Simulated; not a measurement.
# Thermal expansion of NaF

Villiaumite (NaF) in the cubic space group Fm3̄m; a = 4.701 Å. Computed with PBE phonons from the program in the quasi-harmonic approximation.

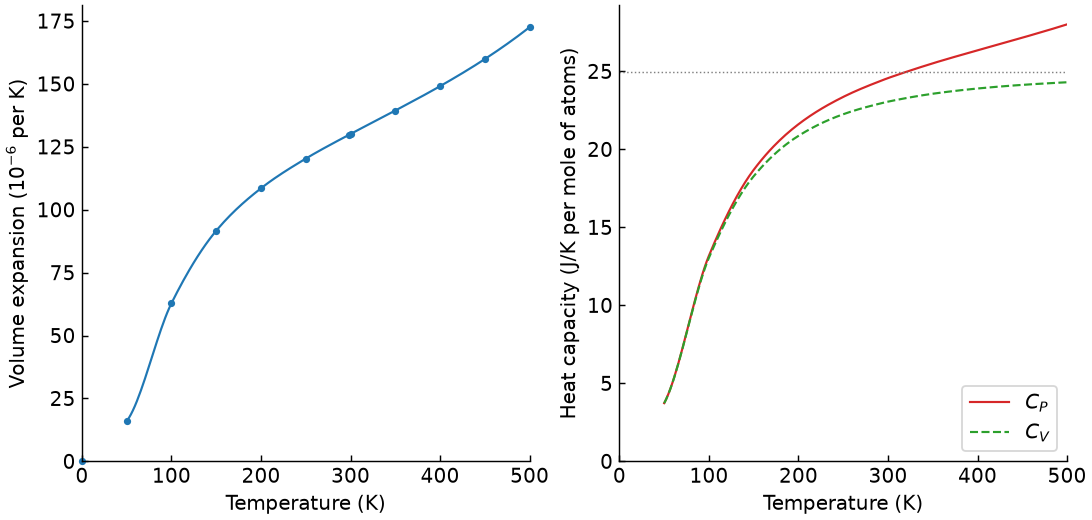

At 300 K the volume grows by 130.1 × 10⁻⁶ per kelvin, which is 43.4 × 10⁻⁶ for a length. At 500 K the heat capacity at constant pressure exceeds that at constant volume by 3.7 J/K per mole of atoms. These are quasi-harmonic values: phonons at several volumes, no other anharmonic effects.

Run time: 12 min on 8 threads of AMD EPYC 7R43 (Zen 3), shared host (DFPT phonons and thermal expansion, PBE, NaF, 2 atoms, k-mesh 12×12×12, cutoff 487.2 eV, q-mesh 4×4×4).
